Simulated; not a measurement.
## Tc: optical spectrum from first principles

Aim: the dielectric function of Tc, and the optical constants that follow from it.

Program: an electronic-structure code. Level of theory: DFT, PBE, plane-wave PAW, default files, scalar-relativistic, independent-particle optical response without local fields. Results are calculated unless marked as measured.

**1. Starting point**

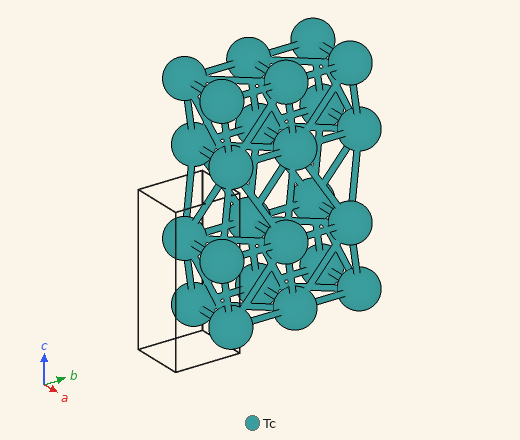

Start, viewed slightly off an axis; technetium teal. 2×3×2 cells are drawn.

**2. Ground state and bands**

The self-consistent density comes first; it also tells whether there is a gap, which decides the occupations and the need for a Drude term.

This step: DFT, PBE, plane-wave PAW, default files, scalar-relativistic, ground state.

input.yaml

```yaml
crystal:
  lattice:
    - [2.74, 0.0, 0.0]
    - [-1.37, 2.3729096064, 0.0]
    - [0.0, 0.0, 4.398]
  atoms:
    - { symbol: Tc, position: [0.6666666667, 0.3333333333, 0.75] }
    - { symbol: Tc, position: [0.3333333333, 0.6666666667, 0.25] }
kpoints:
  mp_grid: { grid: [9, 9, 5] }
  band_path:
    path:
      - [[0.0, 0.0, 0.0], [0.5, 0.0, 0.0], [0.33333333, 0.33333333, 0.0], [0.0, 0.0, 0.0], [0.0, 0.0, 0.5], [0.5, 0.0, 0.5], [0.33333333, 0.33333333, 0.5], [0.0, 0.0, 0.5]]
      - [[0.5, 0.0, 0.5], [0.5, 0.0, 0.0]]
      - [[0.33333333, 0.33333333, 0.0], [0.33333333, 0.33333333, 0.5]]
    npoints: 6
scf:
  occupations: { method: fermi_dirac, width: 0.05 }
  n_extra_bands: 6
hamiltonian:
  xc: pbe
  pseudopotentials: { kind: paw }
output:
  forces: true
  stress: true
  populations: true
  write_bands: true
  write_density: true
  write_potential: true
  elf: true
  volumetric_format: npy
```

On the command line:

```sh
> dft run input.yaml --threads 4 --pin off --max-ram 8192MiB --backend cpu --events-out ev --progress --plain --runs-dir out
```

Numbers of over 12 decimals in the logs are rounded to 6 here.

What it wrote:

```text
scf.n_extra_bands = 6 over 15 filled bands (N_el = 30.0): the run solves 21 bands
Engine: dft, aarch64-unknown-linux-gnu
Pseudopotentials: kind: paw
Pseudopotential: Tc, paw, valence charge 15, recommended cutoff 500 eV (normal), Tc.paw
Functional definition: PBE
  parameter kappa = 0.804
  parameter beta = 0.066725
  exchange = pbe_x(kappa = kappa, mu = beta*pi^2/3)
  correlation = pbe_c(beta = beta)
Crystal: 2 atoms, lattice volume = 28.595 Å³
Basis set: ecut = 500 eV, 713 PW (Γ), exchange–correlation on 40×40×72 points (8 copies of the dense FFT grid, shifted against one another)
Bands: 21, of which v1, the nominal top of the filled ones, is band 15 counted from 1 (14 counted from 0)
Symmetry: 24 space group operations
Space group: P63/mmc (ITA 194), of the structure as read, at distance tolerance 3.1e-5 Å
k-points: 36 of 405
Non-local potential: Tc, projectors of the file, l = 0: 3, l = 1: 3, l = 2: 2, l = 3: 2
PAW form: soft (Blöchl's): semilocal exchange-correlation on the pseudo side does not see the compensation charge
PAW one-centre angular grid: Tc, 590 points (default); XC on 64 Gauss nodes
Initial density: superposition of atomic densities (chi_scale 0.1, normalization cell)
Initial wavefunctions: pseudopotential atomic-orbital guess
Functional: x = pbe(κ = 0.804, μ = 0.219515), c = pbe(β = 0.066725)
SCF iter   1: F=—  HF=-10796.381367 eV  |F-HF|=—  |Δ(HF+E_count)|=         —  Δρ=5.54e-2  dr2=8.52e-1  ethr=3.10e-3  ⟨swp⟩=5.1  Hψ=3101  notcnv=0
preconditioner: auto → none  [metal: Δε(μ)=0.097 eV  Ē_g=7.502 eV  σ=0.050 eV  W_gap=0.44  n_scr=8 (ndim 8)  ℏωp=26.0 eV  f_vac=0.000  D(μ)=1.51/eV (n_scr^D=22)  sad-step TF]
SCF iter   2: F=—  HF=-10796.173933 eV  |F-HF|=—  |Δ(HF+E_count)|=   2.07e-1  Δρ=3.15e-2  dr2=2.73e-1  ethr=2.84e-3  ⟨swp⟩=2.0  Hψ=1206  notcnv=0  defer=28
SCF iter   3: F=—  HF=-10796.083791 eV  |F-HF|=—  |Δ(HF+E_count)|=   9.01e-2  Δρ=2.31e-3  dr2=6.75e-4  ethr=9.12e-4  ⟨swp⟩=3.0  Hψ=1448  notcnv=0  defer=29
SCF iter   4: F=—  HF=-10796.083912 eV  |F-HF|=—  |Δ(HF+E_count)|=   1.21e-4  Δρ=1.08e-4  dr2=2.62e-6  ethr=2.25e-6  ⟨swp⟩=2.1  Hψ=1059  notcnv=0  defer=28
SCF iter   5: F=—  HF=-10796.083911 eV  |F-HF|=—  |Δ(HF+E_count)|=   1.48e-6  Δρ=1.94e-5  dr2=3.70e-8  ethr=8.73e-9  ⟨swp⟩=2.4  Hψ=1161  notcnv=0  defer=28
SCF iter   6: F=-10796.083911 eV  HF=-10796.083911 eV  |F-HF|=1.86e-9  |Δ(HF+E_count)|=   2.51e-8  Δρ=5.19e-6  dr2=4.15e-9  ethr=1.23e-10  ⟨swp⟩=8.0  Hψ=4498  notcnv=0
SCF 1 converged in 6 iterations: F = -10796.083911 eV  dr2 = 4.15e-9
  greatest PAW one-centre occupation: 0.990 electrons in one spin orbital (limit 2), on the Tc atom at site 1 (counted from 0), in its partial waves of l = 0
NSCF: frozen V_eff on 57 k-points
SCF converged after 6 iterations
Free energy (F): -10796.083911 eV
Harris-Foulkes:  -10796.083911 eV  (|F-HF|=1.86e-9)
Internal energy: -10796.070153 eV  (E = F + TS)
E sigma→0 (E₀):  -10796.077032 eV
Entropy (-TS):   -0.013758 eV (-6.879 meV/atom)
Fermi energy:    22.465309 eV
--- Per-component energies (eV) ---
  E_band       = -96.259198
  E_kinetic    = 1247.794139
  E_local      = -2364.704100  (includes V_loc(G=0)·N_el)
  E_nonlocal   = 572.182702
  E_hartree    = 639.776251
  E_xc         = -479.341687
  E_vxc        = -590.399961  (∫ρ·V_xc dr)
  E_paw        = -6556.550438  (= ΣΔE_a)
  E_vpaw       = -240.683556  (= ΣTr[D̂ρ^β])
  E_aug_tail   = -0.000060  (compensation charges beyond the density's cutoff)
  E_ewald      = -3855.226960
  E_smearing   = -0.013758  (= −TS)
  E_closure    = 0.000000  (closes the sum)
  Σ components = -10796.083911   (vs F -10796.083911, Δ=0.00e0)
--- Forces (eV/Å), atoms counted from 1 ---
  atom   1  Tc    -0.00000000    -0.00000000     0.00000000
  atom   2  Tc     0.00000000     0.00000000     0.00000000
  max |Σ_I F_I| component: 3.47e-18 eV/Å
--- Stress (GPa, compression-positive) ---
        3.507199      -0.000000       0.000000
        0.000000       3.507199       0.000000
        0.000000       0.000000       2.699800
  P = ⅓ Tr σ = 3.2381 GPa (32.381 kbar)
--- Band table (eV; the first three rows and the last of 36) ---
  k-point 0: bands = [... 11 lower, 20.8378, 20.8840, 21.5550, 21.5550, 22.2564, 22.2564, 24.0501, 24.9143, ... 2 higher]
  k-point 1: bands = [... 11 lower, 20.6699, 20.6699, 21.3141, 21.3141, 22.7846, 22.7846, 22.8969, 24.9165, ... 2 higher]
  k-point 2: bands = [... 11 lower, 20.6111, 20.6111, 20.8737, 20.8737, 21.0291, 23.7786, 23.7786, 24.6052, ... 2 higher]
  k-point 35: bands = [... 11 lower, 19.3743, 20.6020, 20.6020, 22.1395, 22.6860, 24.9688, 24.9688, 31.5313, ... 2 higher]
--- Löwdin populations: 2 sites ---
  site symbol       q [e]
     0     Tc     14.8855
     1     Tc     14.8855
  spilling = 0.007633 (of n_electrons = 30.000000)
```

Elapsed: 1.4 s, on 4 threads of Arm Neoverse V1, shared host; peak memory 0.3 GiB.

In the SCF lines HF is the Harris–Foulkes energy and dr2 the Hartree energy of the density residual, in eV; the loop may stop once dr2 is under the threshold and the program's other checks hold. Hψ counts applications of the Hamiltonian.

This step gave:

```
free energy         : -10796.0839 eV
Fermi energy        : 22.47 eV
electrons           : 30
symmetry operations : 24
pressure            : 3.238 GPa
volume              : 28.59 Å³
gap on the path     : 0 eV
```

There are states at the Fermi level within the smearing, so the occupations stay smeared and the carriers get a Drude term. The cell is left with a pressure of 3.2 GPa, as it stands unrelaxed at this level.

Electronic bands along the path, in eV, zero at the Fermi level; # counts the bands kept:

```
    point     #4     #5     #6     #7     #8     #9   #10   #11
        Γ  -1.63  -1.58  -0.91  -0.91  -0.21  -0.21  1.58  2.45
        M  -1.99  -1.24  -1.01  -0.59   2.86   3.23  3.29  5.24
        K  -2.97  -1.98  -1.98  -0.12   2.22   2.22  2.61  7.91
        Γ  -1.63  -1.58  -0.91  -0.91  -0.21  -0.21  1.58  2.45
        A  -1.98  -1.76  -1.76  -1.76  -1.76   1.78  1.78  1.78
        L  -3.78   0.05   0.05   1.34   1.34   3.12  3.12  4.29
        H  -3.36  -1.85  -1.85  -0.18  -0.18   2.52  2.52  9.28
        A  -1.98  -1.76  -1.76  -1.76  -1.76   1.78  1.78  1.78
jump to L  -3.78   0.05   0.05   1.34   1.34   3.12  3.12  4.29
        M  -1.99  -1.24  -1.01  -0.59   2.86   3.23  3.29  5.24
jump to K  -2.97  -1.98  -1.98  -0.12   2.22   2.22  2.61  7.91
        H  -3.36  -1.85  -1.85  -0.18  -0.18   2.52  2.52  9.28
```

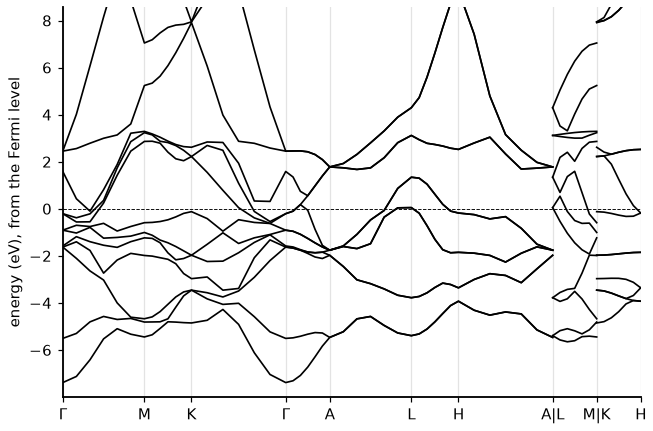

Electronic bands along the path.

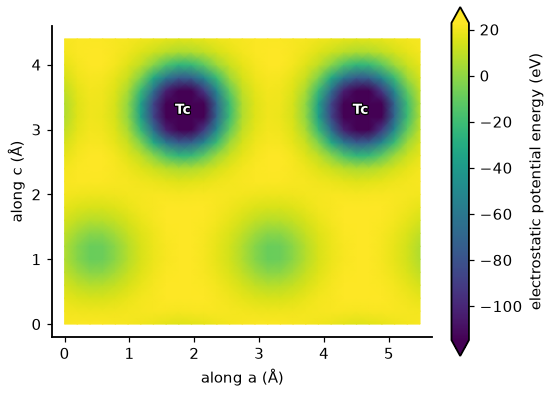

Electrostatic potential energy in the ac plane at fractional y = 0.333, with atoms of Tc within 0.2 Å of it. With pseudopotentials it is smooth inside the atoms' cores, unlike the true potential.

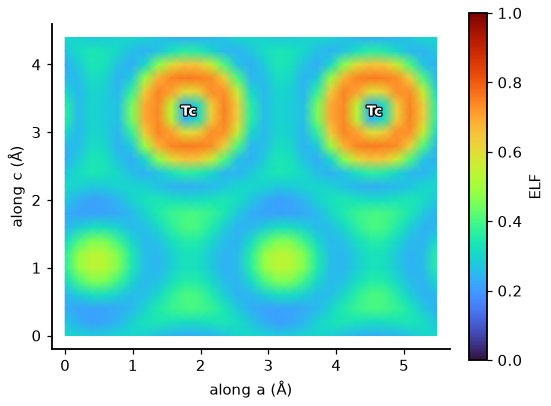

ELF in the ac plane at fractional y = 0.333, with atoms of Tc within 0.2 Å of it. It is the smooth field of the valence electrons, not physical close to the nuclei.

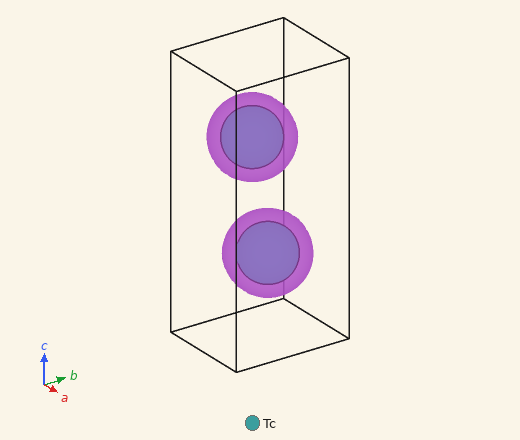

Surface of ELF = 0.67.

**3. Spectrum**

The spectrum is a sum over vertical transitions between filled and empty bands at the fixed density, so many empty bands are needed.

This step: DFT, PBE, plane-wave PAW, default files, scalar-relativistic, independent-particle optical response without local fields.

input.yaml, the sections that differ from step 2:

```yaml
kpoints:
  mp_grid: { grid: [12, 12, 7] }
scf:
  occupations: { method: fermi_dirac, width: 0.05 }
output:
  optics:
    e_range: [0, 20]
    de: 0.05
    sigma: 0.1
    drude_damping: 0.1
    nscf_kmesh: { grid: [15, 15, 8] }
    bands: { spectra_wanted_up_to: 20 }
# crystal, hamiltonian: as in step 2
```

What it wrote:

```text
[...]
Crystal: 2 atoms, lattice volume = 28.595 Å³
Basis set: ecut = 500 eV, 713 PW (Γ)
Bands: 19, of which v1, the nominal top of the filled ones, is band 15 counted from 1 (14 counted from 0)
[... 1 set-up line as in the run before ...]
[...]
k-points: 76 of 1008
[...]
SCF iter   1: F=—  HF=-10796.382237 eV  |F-HF|=—  |Δ(HF+E_count)|=         —  Δρ=5.52e-2  dr2=8.47e-1  ethr=3.10e-3  ⟨swp⟩=5.0  Hψ=5780  notcnv=0
[...]
SCF iter   8: F=-10796.089086 eV  HF=-10796.089086 eV  |F-HF|=0.00e0  |Δ(HF+E_count)|=  7.28e-12  Δρ=7.51e-8  dr2=9.28e-13  ethr=1.00e-12  ⟨swp⟩=3.1  Hψ=3435  notcnv=0
the search or the solves at the SCF's close seem to have found levels that the self-consistency loop had missed (the run counts 1). By its estimate they hold under 1e-12 electrons; where the run keeps them, the occupations were computed again with them
SCF 1 converged in 8 iterations: F = -10796.089086 eV  dr2 = 9.28e-13
[...]
NSCF: frozen V_eff on 135 k-points
output.optics: what the bands over the 36 summed would add to eps1, eps2 and the energy-loss function is held between a lower and an upper bound (6 Lanczos steps). eps1, eps2 and their loss function (loss_summed_bands) are given on every row as the summed bands alone make them. Along an axis, on a row where the two bounds hold the loss function to about 1 % of the greater of itself and 0.5 % of |1/eps|, its cell (loss_completed) is given, with the completed eps1 and eps2 that it is formed of (a cell that is left empty reads nan in the table and null in the record). The two bounds hold it so along every axis on all 400 rows up to 20.000 eV. [rest of the remark cut]
SCF converged after 8 iterations
Free energy (F): -10796.089086 eV
[...]
Internal energy: -10796.071713 eV  (E = F + TS)
E sigma→0 (E₀):  -10796.080399 eV
Entropy (-TS):   -0.017373 eV (-8.686 meV/atom)
Fermi energy:    22.404859 eV
[...]
--- Band table (eV; the first three rows and the last of 76) ---
  k-point 0: bands = [... 11 lower, 20.8386, 20.8939, 21.5560, 21.5560, 22.2669, 22.2669, 24.0545, 24.9247]
  k-point 1: bands = [... 11 lower, 20.7331, 20.7766, 21.4249, 21.4249, 22.5592, 22.5592, 23.4123, 24.9359]
  k-point 2: bands = [... 11 lower, 20.6093, 20.6093, 21.1249, 21.1249, 22.0547, 23.2059, 23.2059, 24.8573]
  k-point 75: bands = [... 11 lower, 19.3153, 20.6100, 20.6100, 22.1617, 22.5481, 24.9894, 24.9894, 31.6346]
```

Elapsed: 1.7 min, on 4 threads; peak memory 1.2 GiB.

Read-outs, printed or worked out from the files:

| Item | Value |
| --- | --- |
| main peak of the optical conductivity above 1 eV, first axis | 3.428 eV |
| centre of weight of the strongest loss peak in the window | 10.73 eV |
| Drude plasma energy, first axis | 7.566 eV |
| bands summed | 36 |
| spectra valid up to | 31.22 eV |
| program's estimate of the k-sum error in Im epsilon | 0.12 % |
| electrons in the f-sum | 22.56 |

The Im ε has structure finer than the step of the table below, so its rows give means over 1 eV, whole bins alone (the curve runs from 0.3 to 20 eV). Peaks (eV: height): E ∥ x or y 1.9: 46.6, 3.4: 45.3, 16.3: 6.45; E ∥ z 3.4: 29.2.

Im ε against photon energy; means over each step:

```
photon energy (eV)  E ∥ x or y  E ∥ z
                 1        70.2   70.4
                 2        41.6   34.6
                 3        37.9   26.1
                 4        21.7   25.1
                 5        10.9   11.1
                 6        5.04   5.36
                 7        3.00   3.52
                 8        1.83   1.93
                 9        1.38   1.14
                10        1.19   1.05
                11        1.03   1.24
                12        2.08   2.10
                13        1.93   2.39
                14        2.14   2.46
                15        2.65   4.22
                16        5.61   4.62
                17        4.80   3.45
                18        3.42   3.61
                19        2.01   2.19
```

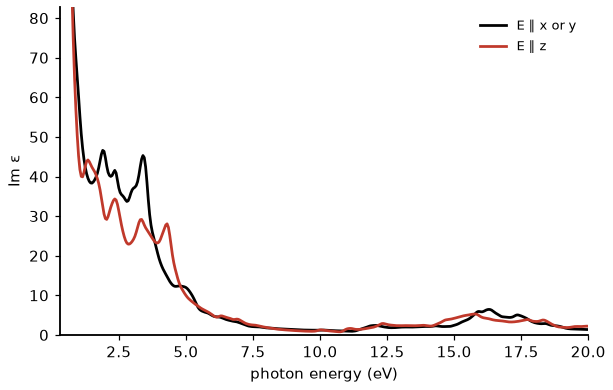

Im ε against photon energy. Below 1 eV the curve runs off the scale.

Re ε against photon energy:

```
photon energy (eV)  E ∥ x or y   E ∥ z
                 1       -42.5   -73.4
                 2       -2.65   -13.0
                 3       -1.54   -3.88
                 4       -20.5   -7.79
                 5       -12.8   -15.0
                 6       -9.16   -9.17
                 7       -6.21   -6.38
                 8       -3.66   -4.13
                 9       -2.05   -2.20
                10      -0.786  -0.562
                11       0.247   0.860
                12       0.998    1.60
                13        1.12    1.07
                14        1.48    1.53
                15        2.69    1.96
                16        1.74  -0.626
                17      -0.714  -0.602
                18       -2.15   -1.05
                19       -1.95   -1.52
                20       -1.05   -1.30
```

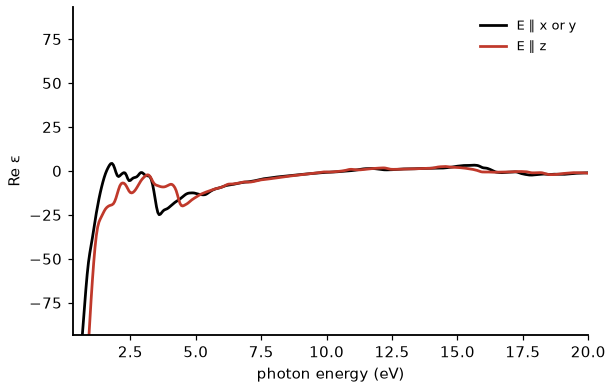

Re ε against photon energy. Below 1 eV the curve runs off the scale.

The loss function −Im 1/ε at q → 0 has structure finer than the step of the table below, so its rows give means over 2 eV, whole bins alone (the curve runs from 0.3 to 20 eV). Peaks (eV: height): E ∥ x or y 10.9: 0.996, 12.5: 0.463; E ∥ z 10.7: 1.19, 19.4: 0.404.

The loss function −Im 1/ε at q → 0 by energy loss; means over each step:

```
energy loss (eV)  E ∥ x or y   E ∥ z
               2      0.0238  0.0249
               4      0.0281  0.0327
               6      0.0471  0.0504
               8       0.119   0.101
              10       0.592   0.617
              12       0.462   0.390
              14       0.307   0.271
              16       0.168   0.224
              18       0.223   0.263
```

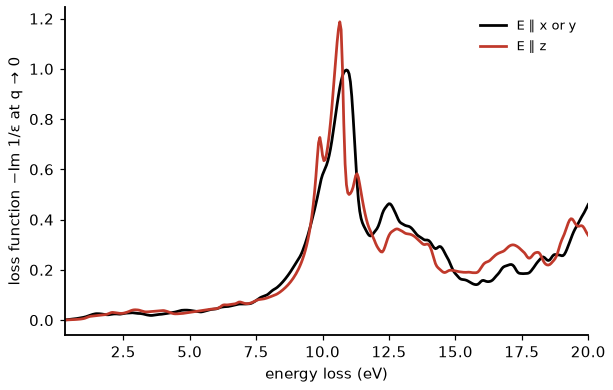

Loss function −Im 1/ε at q → 0 against energy loss.

Values under 1 per cm are given as 1. Table of absorption coefficient by photon energy:

```
photon energy (eV)  E ∥ x or y (1/cm)  E ∥ z (1/cm)
              1.00              7.7e5         9.1e5
              2.00              9.9e5         9.6e5
              3.00              1.3e6         1.1e6
              4.00              2.0e6         1.6e6
              5.00              2.0e6         2.1e6
              6.00              1.9e6         1.9e6
              7.00              1.8e6         1.9e6
              8.00              1.6e6         1.7e6
              9.00              1.4e6         1.4e6
             10.00              1.1e6         1.0e6
             11.00              6.8e5         7.4e5
             12.00              1.1e6         8.3e5
             13.00              1.0e6         1.1e6
             14.00              1.1e6         1.1e6
             15.00              1.0e6         1.8e6
             16.00              2.4e6         2.6e6
             17.00              2.8e6         2.4e6
             18.00              3.1e6         2.8e6
             19.00              3.0e6         2.7e6
             20.00              2.4e6         2.8e6
```

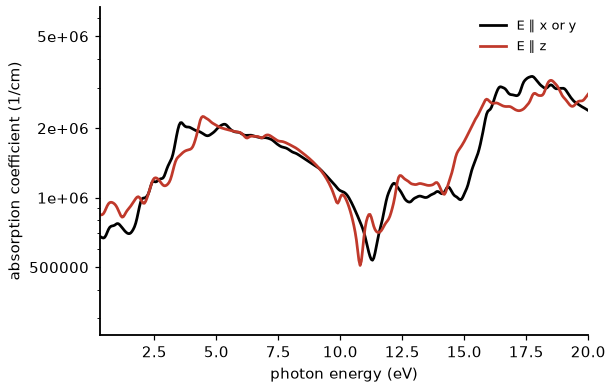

Absorption coefficient against photon energy.

The reflectivity at normal incidence has structure finer than the step of the table below, so its rows give means over 1 eV, whole bins alone (the curve runs from 0.3 to 20 eV). Peaks (eV: height): E ∥ x or y 5.5: 78.3, 19.1: 50.3; E ∥ z 4.8: 77.3, 18.8: 47.2.

The reflectivity at normal incidence by photon energy; means over each step:

```
photon energy (eV)  E ∥ x or y (%)  E ∥ z (%)
                 1            79.3       86.0
                 2            65.1       69.5
                 3            65.3       62.9
                 4            75.6       66.1
                 5            73.4       76.6
                 6            75.6       74.0
                 7            74.1       71.7
                 8            69.2       71.6
                 9            57.9       64.2
                10            37.5       35.8
                11            13.0       10.6
                12            12.8       11.5
                13            11.3       14.3
                14            11.5       13.2
                15            13.9       21.9
                16            28.3       31.5
                17            34.9       29.8
                18            43.8       34.4
                19            47.3       41.9
```

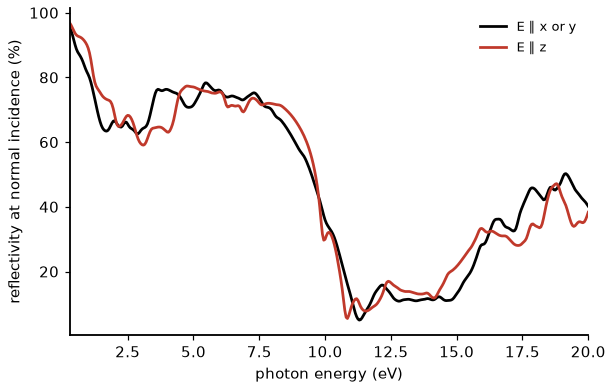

Reflectivity at normal incidence, plotted against photon energy.

At chosen wavelengths:

```
wavelength (nm)  n xy   k xy  R (%) xy  1/α xy   n z     k z  R (%) z   1/α z
           1550  4.39  9.310      84.8   13 nm  3.19  11.763     91.8   10 nm
           1064  3.65  6.353      76.4   13 nm  2.86   7.042     82.2   12 nm
            633  4.74  4.860      66.5   10 nm  3.07   4.945     70.1   10 nm
            532  4.44  4.656      65.4  9.1 nm  3.67   4.660     66.3  9.1 nm
            450  3.94  4.325      63.4  8.3 nm  2.85   4.178     64.7  8.6 nm
            365  4.20  5.384      70.0  5.4 nm  3.35   4.269     63.9  6.8 nm
            193  0.72  2.861      74.2  5.4 nm  0.81   2.837     71.3  5.4 nm
```

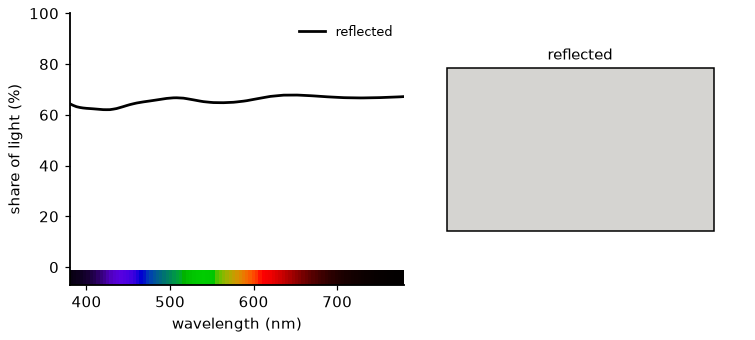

Light reflected across the visible range, with the colour that it makes of daylight (sRGB).

In reflection the computed colour is light grey: x = 0.315, y = 0.332, luminous reflectivity 66 %.

**4. Summary of results**

```
gap on the path                                                       : 0 eV
main peak of the optical conductivity above 1 eV, first axis          : 3.43 eV
Drude plasma energy, first axis                                       : 7.57 eV
centre of weight of the strongest loss peak in the window, first axis : 10.7 eV
```

**Reading.** At this level (PBE, independent particles) Tc is a metal with a Drude plasma energy of 7.6 eV along x, 7.6 eV along y and 9.3 eV along z; it reflects 65 % at 550 nm for E ∥ x. Along x the bare Drude plasma energy is 7.6 eV; Re ε first rises through zero at 1.59 eV, far lower, because interband transitions screen the carriers. Im ε is 39 there, so the loss peak at that energy is weak. The strongest loss structure up to 20 eV has its centre of weight at 10.7 eV; a free-electron gas of the 22.6 electrons in the f-sum would put its plasmon at 33.0 eV. In reflection the computed colour is light grey: x = 0.315, y = 0.332, luminous reflectivity 66 %. In the base run ε includes the program's bounded estimate of what the bands above those summed add. The carriers' damping of 0.1 eV is typed, not computed; at 0.8 eV the carriers give 13 % of Im ε along the first axis; the rest comes from the sum over bands, which at low energy also holds close bands and the noise of the mesh. The Fermi-Dirac width of 0.05 eV acts as an electron temperature of 580 K in the carriers' term.

[Logs are printed without paths, hosts, clocks, repeated set-up lines and the standing remarks that a program may print on its own settings, such as how far it seeks lower states.]

[Hosts, paths, dates, database ids (printed as entryN), source tags and the programs' standing remarks are cut or masked in the printed files.]
